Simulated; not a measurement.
N2: geometry relaxation

The run: geometry relaxation of N2. Method and program: RKS PBE0-D4/def2-TZVP.

Figures and captions count atoms from 1; the log counts them from 0 in places.

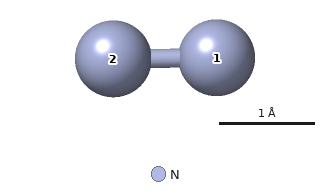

**Figure 1.** The input geometry (ball-and-stick view, seen at a tilt; atoms are numbered from 1 in the order of the input). Bond lengths as drawn: N–N 1.09 Å.

## Input file
```yaml
crystal:
  periodic: [false, false, false]
  atoms:
    - {symbol: N, position_ang: [-0.383383, -0.085886, -3.423318]}
    - {symbol: N, position_ang: [0.020730, 0.264626, -2.474277]}
basis:
  gaussian: {orbitals: def2-TZVP}
hamiltonian: {xc: pbe0, dispersion: d4}
relax: {f_tol: 0.005, max_steps: 200}
```

Machine: 4 threads of Intel Xeon @ 2.50GHz, 31 GiB of memory available, shared host.

Launch command:
```bash
dft run in.yaml --threads 4 --pin off --events-out ev --progress --plain --max-ram 9574MiB
```

## Log
```
Functional definition: PBE0
  name "PBE0"
  cite "Adamo & Barone, J. Chem. Phys. 110, 6158 (1999) doi:10.1063/1.478522"
  cite "Perdew, Burke & Ernzerhof, Phys. Rev. Lett. 77, 3865 (1996) doi:10.1103/PhysRevLett.77.3865"
  parent pbe
  parameter a = 0.25
  parameter kappa = 0.804
  parameter beta = 0.06672455060314922
  exchange = (1 - a)*pbe_x(kappa = kappa, mu = beta*pi^2/3) + a*exact_x
  correlation = pbe_c(beta = beta)
310 factors; their error is unknown
mean field evaluation 1: about -2977.2105 eV, gradient 2.3e1 eV
mean field evaluation 2: about -2977.7439 eV, gradient 1.5e1 eV
mean field evaluation 4: about -2978.1695 eV, gradient 6.8e-2 eV
mean field evaluation 8: about -2978.1854 eV, gradient 3.4e-3 eV
mean field -2978.18540648 eV, -109.4462950017 hartree, gradient 3.9e-6 eV, S^2 0.000000; 0 other end points of the search recorded, 0 dependent functions left out
the calculation of the forces begins
reference -2978.18542220 eV, -109.4462955794 hartree; 7, 7 occupied and 55, 55 virtual orbitals, 310 factors
relax step   1: F+E_penalty+E_count = -2978.19339574 eV  Δ(F+E_penalty+E_count) = +0.000e0 eV  max|allowed force component| = 7.667e-3 eV/Å  Δτ_max = 0.0000 Å  (22 SCF iters, accepted)
these checks for a lower state are left out or cut short: starts, cluster_reference, orbital_swaps, neighbouring_geometries, increment
310 factors; their error is unknown
mean field evaluation 16: about -2978.1853 eV, gradient 2.5e-1 eV
mean field -2978.18540672 eV, -109.4462950104 hartree, gradient 4.7e-6 eV, S^2 0.000000; 0 other end points of the search recorded, 0 dependent functions left out
the calculation of the forces begins
reference -2978.18542244 eV, -109.4462955881 hartree; 7, 7 occupied and 55, 55 virtual orbitals, 310 factors
relax step   2: F+E_penalty+E_count = -2978.19339597 eV  Δ(F+E_penalty+E_count) = -2.353e-7 eV  max|allowed force component| = 1.425e-3 eV/Å  Δτ_max = 0.0000 Å  (28 SCF iters, accepted)
310 factors; their error is unknown
mean field evaluation 32: about -2978.1695 eV, gradient 6.8e-2 eV
mean field -2978.18540672 eV, -109.4462950104 hartree, gradient 4.7e-6 eV, S^2 0.000000; 1 other end points of the search recorded, 0 dependent functions left out
the calculation of the forces begins
reference -2978.18542244 eV, -109.4462955881 hartree; 7, 7 occupied and 55, 55 virtual orbitals, 310 factors
Total energy: -2978.19341169 eV, -109.4465891877 hartree
Atom 0 at    -0.383395    -0.085897    -3.423347 Å, force     0.000607     0.000526     0.001425 eV/Å
Atom 1 at     0.020742     0.264637    -2.474248 Å, force    -0.000607    -0.000526    -0.001425 eV/Å
Dipole moment:    -0.000000    -0.000000     0.000000 e Å
```

## Trajectory as extended XYZ (Å, eV, eV/Å), 2 frames, from step=1 to step=2
```
2
Properties=species:S:1:pos:R:3:forces:R:3 step=1 energy=-2978.19340
N    -0.3834   -0.0859   -3.4233   -0.0033  -0.0028  -0.0077
N     0.0207    0.2646   -2.4743    0.0033   0.0028   0.0077
2
Properties=species:S:1:pos:R:3:forces:R:3 step=2 energy=-2978.19340
N    -0.3834   -0.0859   -3.4233    0.0006   0.0005   0.0014
N     0.0207    0.2646   -2.4742   -0.0006  -0.0005  -0.0014
```

## Results in brief

| quantity | value |
| --- | --- |
| outcome | converged |
| total energy | −2978.1934 eV |
| mean-field energy | −2978.1854 eV |
| dispersion energy | −0.0080 eV |
| SCF solution under orbital rotations | stable |
| largest force (length of the vector) at the end | 0.002 eV/Å |
| dipole moment | 0.00 D |
| wall time | 0.6 s (CPU time 1.6 s) |
| peak memory | 0.42 GiB |
